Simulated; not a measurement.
# AsP+ (quartet): PBE, BLYP, r2SCAN, B97M-V, PBE0, B3LYP, wB97M-V, B2PLYP over vertical gaps between states, def2-QZVPP

Aim: run AsP+ (quartet) with these functionals over vertical gaps between states, and hold them against the top wave-function level at the same points.

Program: an electronic-structure code, Gaussian basis. Level of theory: def2-QZVPP, all electrons in the functionals, frozen cores in the correlation of double hybrids and RPA. These are calculated values, not measurements.

Plan: PBE, BLYP, r2SCAN, B97M-V, PBE0, B3LYP, wB97M-V, B2PLYP, at charge 1, quartet; charge 1, doublet; charge 1, sextet.

6 further runs of the same task are left out: 6 set aside as unsound or not needed.

### Step 1. The geometry

The geometry is a PBE0/def2-TZVP stationary point (not a proven minimum). No spin-orbit coupling is included. The filled d shell of As may be among the frozen orbitals whatever the setting's name suggests; the logs give the count.

2 atoms, charge 1, spin multiplicity 4.

Atoms are counted from 1 here; the program's logs count them from 0.

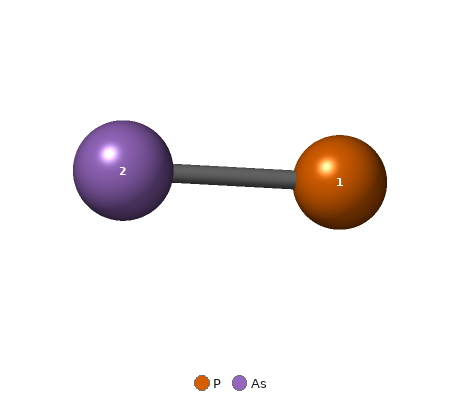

The geometry (phosphorus orange, arsenic purple); atoms are numbered from 1 in the order of the file.

No dispersion term is added; B97M-V, wB97M-V hold VV10 nonlocal correlation. B3LYP takes the VWN-RPA correlation.

The geometry shown and the zero of energy belong to the point charge 1, quartet. The yardstick, RCCSD(T), and other wave-function levels (R restricted, U unrestricted, valence and pair active spaces) come from earlier runs.

### Step 2. PBE, charge 1, quartet

Contents of in.yaml:

```yaml
crystal:
  periodic: [false, false, false]
  atoms:
    - {symbol: P, position_ang: [0.000000, 0.000000, 0.000000]}
    - {symbol: As, position_ang: [0.000000, 0.000000, 2.328400]}
basis:
  gaussian: {orbitals: "def2-QZVPP.json"}
total_charge: 1
magnetization: {spin_polarized: true, initial_magnetization: 3}
hamiltonian: {xc: {name: PBE}}
output: {orbitals: {seedname: orbitals}}
```

Run with:

```console
$ dft run in.yaml --threads 1 --pin off --events-out ev --progress --plain --max-ram 2393MiB
```

Log:

```text
Functional definition: PBE
  name "PBE"
  cite "Perdew, Burke & Ernzerhof, Phys. Rev. Lett. 77, 3865 (1996) doi:10.1103/PhysRevLett.77.3865"
  parent pbe
  parameter kappa = 0.804
  parameter beta = 0.06672455060314922
  exchange = pbe_x(kappa = kappa, mu = beta*pi^2/3)
  correlation = pbe_c(beta = beta)
829 factors; their error is unknown
mean field evaluation 1: about -70105.6123 eV, gradient 1.6e1 eV
mean field evaluation 2: about -70102.6884 eV, gradient 2.5e1 eV
mean field evaluation 4: about -70106.9172 eV, gradient 4.7e0 eV
mean field evaluation 8: about -70107.0221 eV, gradient 1.7e0 eV
mean field evaluation 16: about -70107.0314 eV, gradient 2.3e-3 eV
mean field evaluation 32: about -70107.0314 eV, gradient 6.9e-6 eV
mean field evaluation 64: about -70106.3215 eV, gradient 1.5e-2 eV
mean field evaluation 96: about -70105.9572 eV, gradient 7.3e0 eV
mean field -70107.03141174 eV, -2576.3858841288 hartree, gradient 9.0e-6 eV, S^2 3.757550; 10 other end points of the search recorded, 0 dependent functions left out
reference -70107.03144947 eV, -2576.3858855154 hartree; 25, 22 occupied and 134, 137 virtual orbitals, 829 factors
Total energy: -70107.03144947 eV, -2576.3858855154 hartree
```

It took 27 s on 1 thread of Arm Neoverse V2, shared host; peak memory 0.32 GiB.

From the report: ⟨S²⟩ of the determinant 3.758 (pure quartet: 3.75).

### Step 3. PBE, charge 1, doublet

Edit in.yaml of step 2 so:

```diff
@@ -8,3 +8,3 @@
 total_charge: 1
-magnetization: {spin_polarized: true, initial_magnetization: 3}
+magnetization: {spin_polarized: true, initial_magnetization: 1}
 hamiltonian: {xc: {name: PBE}}
```

The command is unchanged.

Log:

```text
Functional definition: PBE
  name "PBE"
  cite "Perdew, Burke & Ernzerhof, Phys. Rev. Lett. 77, 3865 (1996) doi:10.1103/PhysRevLett.77.3865"
  parent pbe
  parameter kappa = 0.804
  parameter beta = 0.06672455060314922
  exchange = pbe_x(kappa = kappa, mu = beta*pi^2/3)
  correlation = pbe_c(beta = beta)
829 factors; their error is unknown
mean field evaluation 1: about -70105.3719 eV, gradient 2.2e1 eV
mean field evaluation 2: about -70068.8875 eV, gradient 6.5e1 eV
mean field evaluation 4: about -70108.1984 eV, gradient 2.9e0 eV
mean field evaluation 8: about -70108.2464 eV, gradient 4.1e-2 eV
mean field evaluation 16: about -70108.2395 eV, gradient 6.7e-4 eV
mean field evaluation 32: about -70105.7084 eV, gradient 6.3e0 eV
mean field evaluation 64: about -70108.1065 eV, gradient 4.3e0 eV
mean field -70108.23946792 eV, -2576.4302793744 hartree, gradient 5.6e-6 eV, S^2 0.753500; 9 other end points of the search recorded, 0 dependent functions left out
reference -70108.23950152 eV, -2576.4302806094 hartree; 24, 23 occupied and 135, 136 virtual orbitals, 829 factors
Total energy: -70108.23950152 eV, -2576.4302806094 hartree
```

Wall time 24 s (1 thread of Arm Neoverse V2, shared host); peak memory 0.34 GiB.

From the report: ⟨S²⟩ of the determinant 0.753 (pure doublet: 0.75).

From charge 1, quartet: -27.9 kcal/mol.

### Step 4. PBE, charge 1, sextet

Edit in.yaml of step 3 so:

```diff
@@ -8,3 +8,3 @@
 total_charge: 1
-magnetization: {spin_polarized: true, initial_magnetization: 1}
+magnetization: {spin_polarized: true, initial_magnetization: 5}
 hamiltonian: {xc: {name: PBE}}
```

Same command.

Log:

```text
Functional definition: PBE
  name "PBE"
  cite "Perdew, Burke & Ernzerhof, Phys. Rev. Lett. 77, 3865 (1996) doi:10.1103/PhysRevLett.77.3865"
  parent pbe
  parameter kappa = 0.804
  parameter beta = 0.06672455060314922
  exchange = pbe_x(kappa = kappa, mu = beta*pi^2/3)
  correlation = pbe_c(beta = beta)
829 factors; their error is unknown
mean field evaluation 1: about -70104.4421 eV, gradient 1.5e1 eV
mean field evaluation 2: about -70104.2155 eV, gradient 1.8e1 eV
mean field evaluation 4: about -70105.4963 eV, gradient 9.8e-1 eV
mean field evaluation 8: about -70105.4941 eV, gradient 2.8e-2 eV
mean field evaluation 16: about -70105.4941 eV, gradient 1.5e-5 eV
mean field -70105.49407598 eV, -2576.3293880816 hartree, gradient 1.5e-5 eV, S^2 8.751478; 0 other end points of the search recorded, 0 dependent functions left out
reference -70105.49411699 eV, -2576.3293895887 hartree; 26, 21 occupied and 133, 138 virtual orbitals, 829 factors
Total energy: -70105.49411699 eV, -2576.3293895887 hartree
```

It took 3.9 s on 1 thread of Arm Neoverse V2, shared host.

From the report: ⟨S²⟩ of the determinant 8.751 (pure sextet: 8.75).

From charge 1, quartet: +35.5 kcal/mol.

### Step 5. BLYP, charge 1, quartet

Edit in.yaml of step 4 so:

```diff
@@ -8,4 +8,3 @@
 total_charge: 1
-magnetization: {spin_polarized: true, initial_magnetization: 5}
-hamiltonian: {xc: {name: PBE}}
-output: {orbitals: {seedname: orbitals}}
+magnetization: {spin_polarized: true, initial_magnetization: 3}
+hamiltonian: {xc: {name: BLYP}}
```

Launched as before.

Log (excerpt; [...] marks lines left out):

```text
Functional definition: BLYP
  name "BLYP"
  cite "Becke, Phys. Rev. A 38, 3098 (1988) doi:10.1103/PhysRevA.38.3098"
  cite "Lee, Yang & Parr, Phys. Rev. B 37, 785 (1988) doi:10.1103/PhysRevB.37.785"
[...]
829 factors; their error is unknown
[...]
mean field -70122.17362828 eV, -2576.9423503229 hartree, gradient 1.7e-5 eV, S^2 3.755284; 10 other end points of the search recorded, 0 dependent functions left out
reference -70122.17388680 eV, -2576.9423598232 hartree; 25, 22 occupied and 134, 137 virtual orbitals, 829 factors
Total energy: -70122.17388680 eV, -2576.9423598232 hartree
```

Run time: 25 s. Hardware: 1 thread of Arm Neoverse V2, shared host; peak memory 0.31 GiB.

From the report: ⟨S²⟩ of the determinant 3.755 (pure quartet: 3.75).

### Step 6. BLYP, charge 1, doublet

Edit in.yaml of step 5 so:

```diff
@@ -8,3 +8,3 @@
 total_charge: 1
-magnetization: {spin_polarized: true, initial_magnetization: 3}
+magnetization: {spin_polarized: true, initial_magnetization: 1}
 hamiltonian: {xc: {name: BLYP}}
```

The command is unchanged.

Log (excerpt; [...] marks lines left out):

```text
Functional definition: BLYP
  name "BLYP"
  cite "Becke, Phys. Rev. A 38, 3098 (1988) doi:10.1103/PhysRevA.38.3098"
  cite "Lee, Yang & Parr, Phys. Rev. B 37, 785 (1988) doi:10.1103/PhysRevB.37.785"
[...]
829 factors; their error is unknown
[...]
mean field -70123.51732666 eV, -2576.9917303277 hartree, gradient 2.5e-5 eV, S^2 0.752468; 11 other end points of the search recorded, 0 dependent functions left out
reference -70123.51757841 eV, -2576.9917395791 hartree; 24, 23 occupied and 135, 136 virtual orbitals, 829 factors
Total energy: -70123.51757841 eV, -2576.9917395791 hartree
```

It took 20 s on 1 thread of Arm Neoverse V2, shared host; peak memory 0.31 GiB.

From the report: ⟨S²⟩ of the determinant 0.752 (pure doublet: 0.75).

From charge 1, quartet: -31.0 kcal/mol.

### Step 7. BLYP, charge 1, sextet

Edit in.yaml of step 6 so:

```diff
@@ -8,3 +8,3 @@
 total_charge: 1
-magnetization: {spin_polarized: true, initial_magnetization: 1}
+magnetization: {spin_polarized: true, initial_magnetization: 5}
 hamiltonian: {xc: {name: BLYP}}
```

Same command.

Log:

```text
Functional definition: BLYP
  name "BLYP"
  cite "Becke, Phys. Rev. A 38, 3098 (1988) doi:10.1103/PhysRevA.38.3098"
  cite "Lee, Yang & Parr, Phys. Rev. B 37, 785 (1988) doi:10.1103/PhysRevB.37.785"
  parameter beta = 0.0042
  parameter a = 0.04918
  parameter b = 0.132
  parameter c = 0.2533
  parameter d = 0.349
  exchange = b88_x(beta = beta)
  correlation = lyp_c(a = a, b = b, c = c, d = d)
829 factors; their error is unknown
mean field evaluation 1: about -70119.2521 eV, gradient 1.5e1 eV
mean field evaluation 2: about -70119.0132 eV, gradient 1.9e1 eV
mean field evaluation 4: about -70120.4144 eV, gradient 9.9e-1 eV
mean field evaluation 8: about -70120.4123 eV, gradient 2.7e-2 eV
mean field -70120.41227654 eV, -2576.8776218402 hartree, gradient 4.7e-5 eV, S^2 8.751232; 0 other end points of the search recorded, 0 dependent functions left out
reference -70120.41253947 eV, -2576.8776315027 hartree; 26, 21 occupied and 133, 138 virtual orbitals, 829 factors
Total energy: -70120.41253947 eV, -2576.8776315027 hartree
```

It took 3.8 s on 1 thread of Arm Neoverse V2, shared host.

From the report: ⟨S²⟩ of the determinant 8.751 (pure sextet: 8.75).

From charge 1, quartet: +40.6 kcal/mol.

### Step 8. r2SCAN, charge 1, quartet

Edit in.yaml of step 7 so:

```diff
@@ -8,3 +8,3 @@
 total_charge: 1
-magnetization: {spin_polarized: true, initial_magnetization: 5}
-hamiltonian: {xc: {name: BLYP}}
+magnetization: {spin_polarized: true, initial_magnetization: 3}
+hamiltonian: {xc: {name: r2SCAN}}
```

Same command.

Log (excerpt; [...] marks lines left out):

```text
Functional definition: r2SCAN
  name "r2SCAN"
  cite "Furness, Kaplan, Ning, Perdew & Sun, J. Phys. Chem. Lett. 11, 8208 (2020) doi:10.1021/acs.jpclett.0c02405"
  cite "Furness, Kaplan, Ning, Perdew & Sun, J. Phys. Chem. Lett. 11, 9248 (2020) doi:10.1021/acs.jpclett.0c03077"
  parent r2scan
[...]
829 factors; their error is unknown
[...]
mean field -70119.15700680 eV, -2576.8314915283 hartree, gradient 3.2e-5 eV, S^2 3.765994; 7 other end points of the search recorded, 0 dependent functions left out
reference -70119.15702136 eV, -2576.8314920634 hartree; 25, 22 occupied and 134, 137 virtual orbitals, 829 factors
Total energy: -70119.15702136 eV, -2576.8314920634 hartree
```

Wall time 41 s (1 thread of Arm Neoverse V2, shared host); peak memory 0.36 GiB.

From the report: ⟨S²⟩ of the determinant 3.766 (pure quartet: 3.75).

### Step 9. r2SCAN, charge 1, doublet

Edit in.yaml of step 8 so:

```diff
@@ -8,3 +8,3 @@
 total_charge: 1
-magnetization: {spin_polarized: true, initial_magnetization: 3}
+magnetization: {spin_polarized: true, initial_magnetization: 1}
 hamiltonian: {xc: {name: r2SCAN}}
```

The command is unchanged.

Log (excerpt; [...] marks lines left out):

```text
Functional definition: r2SCAN
  name "r2SCAN"
  cite "Furness, Kaplan, Ning, Perdew & Sun, J. Phys. Chem. Lett. 11, 8208 (2020) doi:10.1021/acs.jpclett.0c02405"
  cite "Furness, Kaplan, Ning, Perdew & Sun, J. Phys. Chem. Lett. 11, 9248 (2020) doi:10.1021/acs.jpclett.0c03077"
  parent r2scan
[...]
829 factors; their error is unknown
[...]
mean field -70120.17807463 eV, -2576.8690150790 hartree, gradient 1.4e-5 eV, S^2 0.894818; 12 other end points of the search recorded, 0 dependent functions left out
reference -70120.17808855 eV, -2576.8690155904 hartree; 24, 23 occupied and 135, 136 virtual orbitals, 829 factors
Total energy: -70120.17808855 eV, -2576.8690155904 hartree
```

Wall time 81 s (1 thread of Arm Neoverse V2, shared host); peak memory 0.39 GiB.

From the report: ⟨S²⟩ of the determinant 0.895 (pure doublet: 0.75).

From charge 1, quartet: -23.5 kcal/mol.

### Step 10. r2SCAN, charge 1, sextet

Edit in.yaml of step 9 so:

```diff
@@ -8,3 +8,3 @@
 total_charge: 1
-magnetization: {spin_polarized: true, initial_magnetization: 1}
+magnetization: {spin_polarized: true, initial_magnetization: 5}
 hamiltonian: {xc: {name: r2SCAN}}
```

Launched as before.

Log:

```text
Functional definition: r2SCAN
  name "r2SCAN"
  cite "Furness, Kaplan, Ning, Perdew & Sun, J. Phys. Chem. Lett. 11, 8208 (2020) doi:10.1021/acs.jpclett.0c02405"
  cite "Furness, Kaplan, Ning, Perdew & Sun, J. Phys. Chem. Lett. 11, 9248 (2020) doi:10.1021/acs.jpclett.0c03077"
  parent r2scan
  parameter k0 = 0.174
  parameter k1 = 0.065
  parameter a1 = 4.9479
  exchange = r2scan_x(k0 = k0, k1 = k1, a1 = a1)
  correlation = r2scan_c
829 factors; their error is unknown
mean field evaluation 1: about -70117.0122 eV, gradient 1.3e1 eV
mean field evaluation 2: about -70117.0692 eV, gradient 1.5e1 eV
mean field evaluation 4: about -70117.8241 eV, gradient 6.4e-1 eV
mean field evaluation 8: about -70117.8273 eV, gradient 4.1e-2 eV
mean field evaluation 16: about -70117.8221 eV, gradient 2.2e-5 eV
mean field -70117.82209048 eV, -2576.7824342583 hartree, gradient 2.4e-5 eV, S^2 8.752682; 0 other end points of the search recorded, 0 dependent functions left out
reference -70117.82210579 eV, -2576.7824348209 hartree; 26, 21 occupied and 133, 138 virtual orbitals, 829 factors
Total energy: -70117.82210579 eV, -2576.7824348209 hartree
```

Run time: 11 s. Hardware: 1 thread of Arm Neoverse V2, shared host.

From the report: ⟨S²⟩ of the determinant 8.753 (pure sextet: 8.75).

From charge 1, quartet: +30.8 kcal/mol.

### Step 11. B97M-V, charge 1, quartet

Edit in.yaml of step 10 so:

```diff
@@ -8,3 +8,3 @@
 total_charge: 1
-magnetization: {spin_polarized: true, initial_magnetization: 5}
-hamiltonian: {xc: {name: r2SCAN}}
+magnetization: {spin_polarized: true, initial_magnetization: 3}
+hamiltonian: {xc: {name: B97M-V}}
```

Launched as before.

Log (excerpt; [...] marks lines left out):

```text
Functional definition: B97M-V
  name "B97M-V"
  cite "Mardirossian & Head-Gordon, J. Chem. Phys. 142, 074111 (2015) doi:10.1063/1.4907719"
  cite "Becke, J. Chem. Phys. 107, 8554 (1997) doi:10.1063/1.475007"
  cite "Vydrov & Van Voorhis, J. Chem. Phys. 133, 244103 (2010) doi:10.1063/1.3521275"
  # Of w^i u^j: cxij and so on, Table III.
[...]
  gx(w, u) = cx00 + cx01*u + cx02*u^2 + (cx10 + cx11*u)*w
  gss(w, u) = css00 + css02*u^2 + css10*w + (css32*w^3 + css42*w^4)*u^2
  gos(w, u) = cos00 + cos01*u + cos03*u^3 + cos10*w + cos32*w^3*u^2
[...]
      + integral(e_c_pw_mod_opposite_spin*gos(b97_w_opposite, b97_u_opposite)) + vv10(b, c)
829 factors; their error is unknown
[...]
mean field -70106.40583298 eV, -2576.3628945333 hartree, gradient 3.4e-5 eV, S^2 3.761613; 9 other end points of the search recorded, 0 dependent functions left out
reference -70106.40588577 eV, -2576.3628964733 hartree; 25, 22 occupied and 134, 137 virtual orbitals, 829 factors
Total energy: -70106.40588577 eV, -2576.3628964733 hartree
```

Wall time 78 s (1 thread of Arm Neoverse V2, shared host); peak memory 0.41 GiB.

From the report: ⟨S²⟩ of the determinant 3.762 (pure quartet: 3.75).

### Step 12. B97M-V, charge 1, doublet

Edit in.yaml of step 11 so:

```diff
@@ -8,3 +8,3 @@
 total_charge: 1
-magnetization: {spin_polarized: true, initial_magnetization: 3}
+magnetization: {spin_polarized: true, initial_magnetization: 1}
 hamiltonian: {xc: {name: B97M-V}}
```

Launched as before.

Log (excerpt; [...] marks lines left out):

```text
Functional definition: B97M-V
  name "B97M-V"
  cite "Mardirossian & Head-Gordon, J. Chem. Phys. 142, 074111 (2015) doi:10.1063/1.4907719"
  cite "Becke, J. Chem. Phys. 107, 8554 (1997) doi:10.1063/1.475007"
  cite "Vydrov & Van Voorhis, J. Chem. Phys. 133, 244103 (2010) doi:10.1063/1.3521275"
  # Of w^i u^j: cxij and so on, Table III.
[...]
  gx(w, u) = cx00 + cx01*u + cx02*u^2 + (cx10 + cx11*u)*w
  gss(w, u) = css00 + css02*u^2 + css10*w + (css32*w^3 + css42*w^4)*u^2
  gos(w, u) = cos00 + cos01*u + cos03*u^3 + cos10*w + cos32*w^3*u^2
[...]
      + integral(e_c_pw_mod_opposite_spin*gos(b97_w_opposite, b97_u_opposite)) + vv10(b, c)
829 factors; their error is unknown
[...]
mean field -70107.45651280 eV, -2576.4015063047 hartree, gradient 1.0e-5 eV, S^2 0.855533; 13 other end points of the search recorded, 0 dependent functions left out
reference -70107.45656136 eV, -2576.4015080893 hartree; 24, 23 occupied and 135, 136 virtual orbitals, 829 factors
Total energy: -70107.45656136 eV, -2576.4015080893 hartree
```

Run time: 1.8 min. Hardware: 1 thread of Arm Neoverse V2, shared host; peak memory 0.44 GiB.

From the report: ⟨S²⟩ of the determinant 0.856 (pure doublet: 0.75).

From charge 1, quartet: -24.2 kcal/mol.

### Step 13. B97M-V, charge 1, sextet

Edit in.yaml of step 12 so:

```diff
@@ -8,3 +8,3 @@
 total_charge: 1
-magnetization: {spin_polarized: true, initial_magnetization: 1}
+magnetization: {spin_polarized: true, initial_magnetization: 5}
 hamiltonian: {xc: {name: B97M-V}}
```

Same command.

Log (excerpt; [...] marks lines left out):

```text
Functional definition: B97M-V
  name "B97M-V"
  cite "Mardirossian & Head-Gordon, J. Chem. Phys. 142, 074111 (2015) doi:10.1063/1.4907719"
  cite "Becke, J. Chem. Phys. 107, 8554 (1997) doi:10.1063/1.475007"
  cite "Vydrov & Van Voorhis, J. Chem. Phys. 133, 244103 (2010) doi:10.1063/1.3521275"
  # Of w^i u^j: cxij and so on, Table III.
[...]
  gx(w, u) = cx00 + cx01*u + cx02*u^2 + (cx10 + cx11*u)*w
  gss(w, u) = css00 + css02*u^2 + css10*w + (css32*w^3 + css42*w^4)*u^2
  gos(w, u) = cos00 + cos01*u + cos03*u^3 + cos10*w + cos32*w^3*u^2
[...]
      + integral(e_c_pw_mod_opposite_spin*gos(b97_w_opposite, b97_u_opposite)) + vv10(b, c)
829 factors; their error is unknown
[...]
mean field -70104.89973178 eV, -2576.3075463350 hartree, gradient 2.9e-5 eV, S^2 8.753422; 0 other end points of the search recorded, 0 dependent functions left out
reference -70104.89978824 eV, -2576.3075484099 hartree; 26, 21 occupied and 133, 138 virtual orbitals, 829 factors
Total energy: -70104.89978824 eV, -2576.3075484099 hartree
```

Run time: 14 s. Hardware: 1 thread of Arm Neoverse V2, shared host; peak memory 0.26 GiB.

From the report: ⟨S²⟩ of the determinant 8.753 (pure sextet: 8.75).

From charge 1, quartet: +34.7 kcal/mol.

### Step 14. PBE0, charge 1, quartet

Edit in.yaml of step 13 so:

```diff
@@ -8,3 +8,4 @@
 total_charge: 1
-magnetization: {spin_polarized: true, initial_magnetization: 5}
-hamiltonian: {xc: {name: B97M-V}}
+magnetization: {spin_polarized: true, initial_magnetization: 3}
+hamiltonian: {xc: {name: PBE0}}
+output: {orbitals: {seedname: orbitals}}
```

Launched as before.

Log:

```text
Functional definition: PBE0
  name "PBE0"
  cite "Adamo & Barone, J. Chem. Phys. 110, 6158 (1999) doi:10.1063/1.478522"
  cite "Perdew, Burke & Ernzerhof, Phys. Rev. Lett. 77, 3865 (1996) doi:10.1103/PhysRevLett.77.3865"
  parent pbe
  parameter a = 0.25
  parameter kappa = 0.804
  parameter beta = 0.06672455060314922
  exchange = (1 - a)*pbe_x(kappa = kappa, mu = beta*pi^2/3) + a*exact_x
  correlation = pbe_c(beta = beta)
930 factors; their error is unknown
mean field evaluation 1: about -70108.3614 eV, gradient 1.2e1 eV
mean field evaluation 2: about -70108.2802 eV, gradient 1.3e1 eV
mean field evaluation 4: about -70109.1550 eV, gradient 1.6e0 eV
mean field evaluation 8: about -70109.1616 eV, gradient 2.8e-2 eV
mean field evaluation 16: about -70109.3173 eV, gradient 8.9e-5 eV
mean field -70109.31726468 eV, -2576.4698876749 hartree, gradient 1.6e-5 eV, S^2 3.760842; 3 other end points of the search recorded, 0 dependent functions left out
reference -70109.31729326 eV, -2576.4698887251 hartree; 25, 22 occupied and 134, 137 virtual orbitals, 930 factors
Total energy: -70109.31729326 eV, -2576.4698887251 hartree
```

Run time: 11 s. Hardware: 1 thread of Arm Neoverse V2, shared host; peak memory 0.35 GiB.

From the report: ⟨S²⟩ of the determinant 3.761 (pure quartet: 3.75).

### Step 15. PBE0, charge 1, doublet

Edit in.yaml of step 14 so:

```diff
@@ -8,3 +8,3 @@
 total_charge: 1
-magnetization: {spin_polarized: true, initial_magnetization: 3}
+magnetization: {spin_polarized: true, initial_magnetization: 1}
 hamiltonian: {xc: {name: PBE0}}
```

Launched as before.

Log:

```text
Functional definition: PBE0
  name "PBE0"
  cite "Adamo & Barone, J. Chem. Phys. 110, 6158 (1999) doi:10.1063/1.478522"
  cite "Perdew, Burke & Ernzerhof, Phys. Rev. Lett. 77, 3865 (1996) doi:10.1103/PhysRevLett.77.3865"
  parent pbe
  parameter a = 0.25
  parameter kappa = 0.804
  parameter beta = 0.06672455060314922
  exchange = (1 - a)*pbe_x(kappa = kappa, mu = beta*pi^2/3) + a*exact_x
  correlation = pbe_c(beta = beta)
930 factors; their error is unknown
mean field evaluation 1: about -70108.3434 eV, gradient 1.7e1 eV
mean field evaluation 2: about -70098.9363 eV, gradient 3.8e1 eV
mean field evaluation 4: about -70110.0119 eV, gradient 1.3e0 eV
mean field evaluation 8: about -70110.1739 eV, gradient 5.4e-2 eV
mean field evaluation 16: about -70110.2090 eV, gradient 1.1e-1 eV
mean field evaluation 32: about -70110.1944 eV, gradient 5.1e-2 eV
mean field -70110.21044969 eV, -2576.5027116186 hartree, gradient 2.0e-5 eV, S^2 1.033123; 4 other end points of the search recorded, 0 dependent functions left out
reference -70110.21047557 eV, -2576.5027125698 hartree; 24, 23 occupied and 135, 136 virtual orbitals, 930 factors
Total energy: -70110.21047557 eV, -2576.5027125698 hartree
```

Wall time 23 s (1 thread of Arm Neoverse V2, shared host); peak memory 0.37 GiB.

From the report: ⟨S²⟩ of the determinant 1.033 (pure doublet: 0.75).

From charge 1, quartet: -20.6 kcal/mol.

(Continued in part 2 of 2.)
